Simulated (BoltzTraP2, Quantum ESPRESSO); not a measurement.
**InP: band edges, effective masses and transport**

Wanted: the gap, valleys, effective masses and constant-relaxation-time transport of InP.

Method: DFT LDA, scalar-relativistic, plane waves, GBRV ultrasoft pseudopotentials, in Quantum ESPRESSO 7.5.

The database entry behind the starting cell differs from later determinations by our own check (0.1 to 0.3 % short, probably kX units), so it need not match the best structure at ambient conditions.

### Step 1. The structure

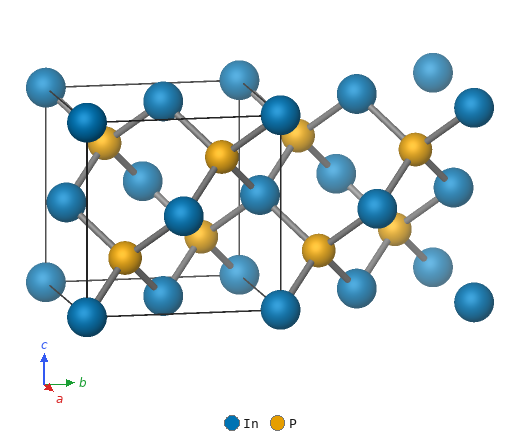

Start, viewed slightly off an axis; indium blue, phosphorus orange. 1×2×1 cells are drawn. This picture shows the conventional cell, with its axes. Bonds to atoms that aren't drawn are left out. Some periodic images of atoms are drawn too.

### Step 2. A first look on a coarse mesh

A cheap first run: it tells metal from semiconductor and sets the mesh and the occupations of what follows.

probe.in reads:

```
&control
   calculation = 'scf'
   prefix = 'x'
   outdir = './tmp'
   pseudo_dir = './pseudo'
   tprnfor = .true.
   tstress = .true.
   verbosity = 'high'
/
&system
   ibrav = 0
   nat = 2
   ntyp = 2
   ecutwfc = 40.0
   ecutrho = 240.0
   occupations = 'smearing'
   smearing = 'gaussian'
   degauss = 0.01
/
&electrons
   conv_thr = 1.0d-07
   mixing_beta = 0.7
   electron_maxstep = 100
/
ATOMIC_SPECIES
 In    114.8180  In.upf
 P      30.9738  P.upf
CELL_PARAMETERS angstrom
     0.000000000    2.930500000    2.930500000
     2.930500000    0.000000000    2.930500000
     2.930500000    2.930500000    0.000000000
ATOMIC_POSITIONS crystal
 In     0.000000000   0.000000000   0.000000000
 P      0.250000000   0.250000000   0.250000000
K_POINTS automatic
 6 6 6 0 0 0
```

Launch:

```
> OMP_NUM_THREADS=1 mpirun -n 4 pw.x -nk 4 -in probe.in > probe.out
```

Log:

```text
Program PWSCF v.7.5

     This program is part of the open-source Quantum ESPRESSO suite
     for quantum simulation of materials; please cite
         "P. Giannozzi et al., J. Phys.:Condens. Matter 21 395502 (2009);
         "P. Giannozzi et al., J. Phys.:Condens. Matter 29 465901 (2017);
         "P. Giannozzi et al., J. Chem. Phys. 152 154105 (2020);
     in publications or presentations arising from this work. More details at

     Message from routine setup:
     using ibrav=0 with symmetry is DISCOURAGED, use correct ibrav instead

     G-vector sticks info
     --------------------
     sticks:   dense  smooth     PW     G-vecs:    dense   smooth      PW
     Sum        1027     673    211                21331    11575    1989

     Using Slab Decomposition

     bravais-lattice index     =            0
     lattice parameter (alat)  =       7.8317  a.u.
     unit-cell volume          =     339.6658 (a.u.)^3
     number of atoms/cell      =            2
     number of atomic types    =            2
     number of electrons       =        18.00
     number of Kohn-Sham states=           13
     kinetic-energy cutoff     =      40.0000  Ry
     charge density cutoff     =     240.0000  Ry
     scf convergence threshold =      1.0E-07
     mixing beta               =       0.7000
     number of iterations used =            8  plain     mixing
     Exchange-correlation=  SLA  PZ   NOGX NOGC
                           (   1   1   0   0   0   0   0)

     celldm(1)=   7.831692  celldm(2)=   0.000000  celldm(3)=   0.000000
     celldm(4)=   0.000000  celldm(5)=   0.000000  celldm(6)=   0.000000

     crystal axes: (cart. coord. in units of alat)
               a(1) = (   0.000000   0.707107   0.707107 )
               a(2) = (   0.707107   0.000000   0.707107 )
               a(3) = (   0.707107   0.707107   0.000000 )

     reciprocal axes: (cart. coord. in units 2 pi/alat)
               b(1) = ( -0.707107  0.707107  0.707107 )
               b(2) = (  0.707107 -0.707107  0.707107 )
               b(3) = (  0.707107  0.707107 -0.707107 )

     PseudoPot. # 1 for In read from file:
     ./pseudo/In.upf
     Pseudo is Ultrasoft + core correction, Zval = 13.0
     Using radial grid of  889 points,  6 beta functions with:
                l(1) =   0
                l(2) =   0
                l(3) =   1
                l(4) =   1
                l(5) =   2
                l(6) =   2
     Q(r) pseudized with  6 coefficients,  rinner =    1.400   1.400   1.400
                                                       1.400   1.400

     PseudoPot. # 2 for P  read from file:
     ./pseudo/P.upf
     Pseudo is Ultrasoft + core correction, Zval =  5.0
     Using radial grid of  903 points,  6 beta functions with:
                l(1) =   0
                l(2) =   0
                l(3) =   1
                l(4) =   1
                l(5) =   2
                l(6) =   2
     Q(r) pseudized with  8 coefficients,  rinner =    1.300   1.300   1.300
                                                       1.300   1.300

     atomic species   valence    mass     pseudopotential
     In               13.00   114.81800     In( 1.00)
     P                 5.00    30.97380     P ( 1.00)

     24 Sym. Ops. (no inversion) found

                                    s                        frac. trans.

      isym =  1     identity

 cryst.   s( 1) = (     1          0          0      )
                  (     0          1          0      )
                  (     0          0          1      )

 cart.    s( 1) = (  1.0000000 -0.0000000  0.0000000 )
                  ( -0.0000000  1.0000000  0.0000000 )
                  ( -0.0000000  0.0000000  1.0000000 )

      isym =  2     180 deg rotation - cart. axis [0,0,1]

 cryst.   s( 2) = (     0          1         -1      )
                  (     1          0         -1      )
                  (     0          0         -1      )

 cart.    s( 2) = ( -1.0000000  0.0000000  0.0000000 )
                  (  0.0000000 -1.0000000  0.0000000 )
                  (  0.0000000 -0.0000000  1.0000000 )

      isym =  3     180 deg rotation - cart. axis [0,1,0]

 cryst.   s( 3) = (     0         -1          1      )
                  (     0         -1          0      )
                  (     1         -1          0      )

 cart.    s( 3) = ( -1.0000000 -0.0000000 -0.0000000 )
                  (  0.0000000  1.0000000 -0.0000000 )
                  (  0.0000000  0.0000000 -1.0000000 )

      isym =  4     180 deg rotation - cart. axis [1,0,0]

 cryst.   s( 4) = (    -1          0          0      )
                  (    -1          0          1      )
                  (    -1          1          0      )

 cart.    s( 4) = (  1.0000000  0.0000000 -0.0000000 )
                  ( -0.0000000 -1.0000000 -0.0000000 )
                  ( -0.0000000 -0.0000000 -1.0000000 )

      isym =  5     120 deg rotation - cart. axis [-1,-1,-1]

 cryst.   s( 5) = (     0          0          1      )
[...]
cart.    s( 5) = (  0.0000000  1.0000000 -0.0000000 )
[...]
isym =  6     120 deg rotation - cart. axis [-1,1,1]

 cryst.   s( 6) = (     1         -1          0      )
[...]
cart.    s( 6) = ( -0.0000000 -1.0000000 -0.0000000 )
[...]
isym =  7     120 deg rotation - cart. axis [1,1,-1]

 cryst.   s( 7) = (    -1          1          0      )
[...]
cart.    s( 7) = ( -0.0000000  1.0000000  0.0000000 )
[...]
isym =  8     120 deg rotation - cart. axis [1,-1,1]

 cryst.   s( 8) = (     0          0         -1      )
[...]
cart.    s( 8) = (  0.0000000 -1.0000000  0.0000000 )
[...]
isym =  9     120 deg rotation - cart. axis [1,1,1]

 cryst.   s( 9) = (     0          1          0      )
[...]
cart.    s( 9) = ( -0.0000000  0.0000000  1.0000000 )
[...]
isym = 10     120 deg rotation - cart. axis [-1,1,-1]

 cryst.   s(10) = (    -1          0          1      )
[...]
cart.    s(10) = (  0.0000000 -0.0000000  1.0000000 )
[...]
isym = 11     120 deg rotation - cart. axis [1,-1,-1]

 cryst.   s(11) = (     1          0         -1      )
[...]
cart.    s(11) = (  0.0000000  0.0000000 -1.0000000 )
[...]
isym = 12     120 deg rotation - cart. axis [-1,-1,1]

 cryst.   s(12) = (     0         -1          0      )
[...]
1.0000   0.0000   0.0000   0.0000   0.0000

          k = 0.2357 0.0000-0.0000 (  1447 PWs)   bands (ev):

    -7.4812  -7.4004  -7.4004  -7.2831  -7.2631  -4.4112   4.5020   5.9029
     5.9029   9.2324   9.6780  11.8881  11.8881

     occupation numbers
     1.0000   1.0000   1.0000   1.0000   1.0000   1.0000   1.0000   1.0000
     1.0000   0.0000   0.0000   0.0000   0.0000

          k = 0.3536 0.1179-0.1179 (  1437 PWs)   bands (ev):

    -7.5279  -7.3826  -7.3773  -7.2878  -7.2550  -3.7490   2.6925   5.1896
     5.3967   9.3020  10.3232  12.1250  12.5617

     occupation numbers
     1.0000   1.0000   1.0000   1.0000   1.0000   1.0000   1.0000   1.0000
     1.0000   0.0000   0.0000   0.0000   0.0000

          k =-0.2357-0.4714 0.4714 (  1451 PWs)   bands (ev):

    -7.5547  -7.3786  -7.3682  -7.2764  -7.2549  -2.9519   1.1466   4.5096
     5.3164   9.1613  10.9860  12.3389  13.1902

     occupation numbers
     1.0000   1.0000   1.0000   1.0000   1.0000   1.0000   1.0000   1.0000
     1.0000   0.0000   0.0000   0.0000   0.0000

          k =-0.1179-0.3536 0.3536 (  1453 PWs)   bands (ev):

    -7.5425  -7.3819  -7.3761  -7.2692  -7.2647  -3.1765   1.5388   4.3273
     5.7005   9.2821  11.2290  11.9834  12.9505

     occupation numbers
     1.0000   1.0000   1.0000   1.0000   1.0000   1.0000   1.0000   1.0000
     1.0000   0.0000   0.0000   0.0000   0.0000

          k = 0.0000-0.2357 0.2357 (  1444 PWs)   bands (ev):

[...]
occupation numbers
[...]
k = 0.4714 0.0000-0.0000 (  1439 PWs)   bands (ev):

[...]
occupation numbers
[...]
k =-0.1179-0.5893 0.5893 (  1459 PWs)   bands (ev):

[...]
occupation numbers
[...]
k =-0.0000-0.4714 0.4714 (  1464 PWs)   bands (ev):

[...]
occupation numbers
[...]
k =-0.7071 0.0000 0.0000 (  1428 PWs)   bands (ev):

    -7.6129  -7.3245  -7.3200  -7.3200  -7.2356  -2.3965   0.8488   4.3697
     4.3697   8.3362   8.8529  15.6894  16.1291

     occupation numbers
     1.0000   1.0000   1.0000   1.0000   1.0000   1.0000   1.0000   1.0000
     1.0000   0.0000   0.0000   0.0000   0.0000

          k =-0.2357-0.4714 0.7071 (  1458 PWs)   bands (ev):

    -7.5597  -7.3714  -7.3524  -7.2924  -7.2534  -3.0484   1.7408   3.9671
     4.9803  10.1642  10.3602  11.6452  14.0859

     occupation numbers
     1.0000   1.0000   1.0000   1.0000   1.0000   1.0000   1.0000   1.0000
     1.0000   0.0000   0.0000   0.0000   0.0000

          k =-0.1179-0.3536 0.5893 (  1448 PWs)   bands (ev):

    -7.5693  -7.3719  -7.3413  -7.2865  -7.2584  -2.5479   1.0930   3.5696
     4.6115  10.2570  10.8630  12.2895  14.0137

     occupation numbers
     1.0000   1.0000   1.0000   1.0000   1.0000   1.0000   1.0000   1.0000
     1.0000   0.0000   0.0000   0.0000   0.0000

          k =-0.7071 0.2357 0.0000 (  1458 PWs)   bands (ev):

    -7.5890  -7.3535  -7.3285  -7.3012  -7.2498  -2.3342   0.9549   3.8762
     3.8859   9.8805  10.2213  13.3677  13.6413

     occupation numbers
     1.0000   1.0000   1.0000   1.0000   1.0000   1.0000   1.0000   1.0000
     1.0000   0.0000   0.0000   0.0000   0.0000

     the Fermi energy is     6.9889 ev

!    total energy              =    -148.70233356 Ry
     estimated scf accuracy    <       0.00000008 Ry
     smearing contrib. (-TS)   =      -0.00000554 Ry
     internal energy E=F+TS    =    -148.70232801 Ry

     The total energy is F=E-TS. E is the sum of the following terms:
     one-electron contribution =     -55.84490355 Ry
     hartree contribution      =      40.00334450 Ry
     xc contribution           =     -43.14036474 Ry
     ewald contribution        =     -89.72040422 Ry

     convergence has been achieved in   7 iterations

     Forces acting on atoms (cartesian axes, Ry/au):

     atom    1 type  1   force =     0.00000000   -0.00000000   -0.00000000
     atom    2 type  2   force =     0.00000000    0.00000000   -0.00000000
     The non-local contrib.  to forces
     atom    1 type  1   force =     0.00000000    0.00000000   -0.00000000
     atom    2 type  2   force =     0.00000000    0.00000000   -0.00000000
     The ionic contribution  to forces
     atom    1 type  1   force =     0.00000000    0.00000000    0.00000000
     atom    2 type  2   force =     0.00000000   -0.00000000    0.00000000
     The local contribution  to forces
     atom    1 type  1   force =    -0.00000000    0.00000000    0.00000000
     atom    2 type  2   force =    -0.00000000   -0.00000000   -0.00000000
     The core correction contribution to forces
     atom    1 type  1   force =     0.00000000    0.00000000   -0.00000000
     atom    2 type  2   force =    -0.00000000   -0.00000000   -0.00000000
     The Hubbard contrib.    to forces
     atom    1 type  1   force =     0.00000000    0.00000000    0.00000000
     atom    2 type  2   force =     0.00000000    0.00000000    0.00000000
     The SCF correction term to forces
     atom    1 type  1   force =     0.00000000   -0.00000000    0.00000000
     atom    2 type  2   force =     0.00000000   -0.00000000   -0.00000000

     Total force =     0.000000     Total SCF correction =     0.000000

     Computing stress (Cartesian axis) and pressure

          total   stress  (Ry/bohr**3)                   (kbar)     P=      -17.20
  -0.00011694  -0.00000000   0.00000000          -17.20       -0.00        0.00
  -0.00000000  -0.00011694  -0.00000000           -0.00      -17.20       -0.00
   0.00000000  -0.00000000  -0.00011694            0.00       -0.00      -17.20

     kinetic stress (kbar)  12011.94     -0.00     -0.00
                               -0.00  12011.94     -0.00
                               -0.00     -0.00  12011.94

     local   stress (kbar)   -905.05     -0.00      0.00
                               -0.00   -905.05      0.00
                                0.00      0.00   -905.05

     nonloc. stress (kbar)   -375.80     -0.00     -0.00
                               -0.00   -375.80     -0.00
                               -0.00     -0.00   -375.80

     hartree stress (kbar)   5774.99      0.00      0.00
                                0.00   5774.99     -0.00
                                0.00     -0.00   5774.99

     exc-cor stress (kbar)   6407.79      0.00      0.00
                                0.00   6407.79      0.00
                                0.00      0.00   6407.79

     corecor stress (kbar)  -9978.81     -0.00     -0.00
                               -0.00  -9978.81     -0.00
                               -0.00     -0.00  -9978.81

     ewald   stress (kbar) -12952.27      0.00      0.00
                                0.00 -12952.27      0.00
                                0.00      0.00 -12952.27

     hubbard stress (kbar)      0.00      0.00      0.00
                                0.00      0.00      0.00
                                0.00      0.00      0.00

     DFT-D   stress (kbar)      0.00      0.00      0.00
[...]
XDM     stress (kbar)      0.00      0.00      0.00
[...]
dft-nl  stress (kbar)      0.00      0.00      0.00
                                0.00      0.00      0.00
                                0.00      0.00      0.00

     TS-vdW  stress (kbar)      0.00      0.00      0.00
                                0.00      0.00      0.00
                                0.00      0.00      0.00

     MDB     stress (kbar)      0.00      0.00      0.00
                                0.00      0.00      0.00
                                0.00      0.00      0.00

     3D-RISM stress (kbar)      0.00      0.00      0.00
                                0.00      0.00      0.00
                                0.00      0.00      0.00

     Writing all to output data dir ./tmp/x.save/ :
     XML data file, charge density, pseudopotentials, collected wavefunctions

   JOB DONE.
```

Run time: 2.1 s. Hardware: 4 MPI ranks of Arm Neoverse V2, shared host; peak memory 0.08 GiB; 8.2 s of CPU time.

This step gave:

- free energy: -2023.1983 eV
- energy per atom: -1011.5991 eV
- volume per atom: 25.17 Å³
- pressure: -1.72 GPa
- gap on the ground-state mesh: 0.4532 eV

The cell starts stretched (-1.7 GPa), and the mesh shows a gap of 0.45 eV.

(Continued in part 2 of 5.)

[Launcher and loader lines and one remark on files are left out of these logs.]

[Logs are printed without paths, hosts, clocks, repeated set-up lines and the standing remarks that a program may print on its own settings, such as how far it seeks lower states.]

[Hosts, paths, dates, database ids (printed as entryN), source tags and the programs' standing remarks are cut or masked in the printed files.]
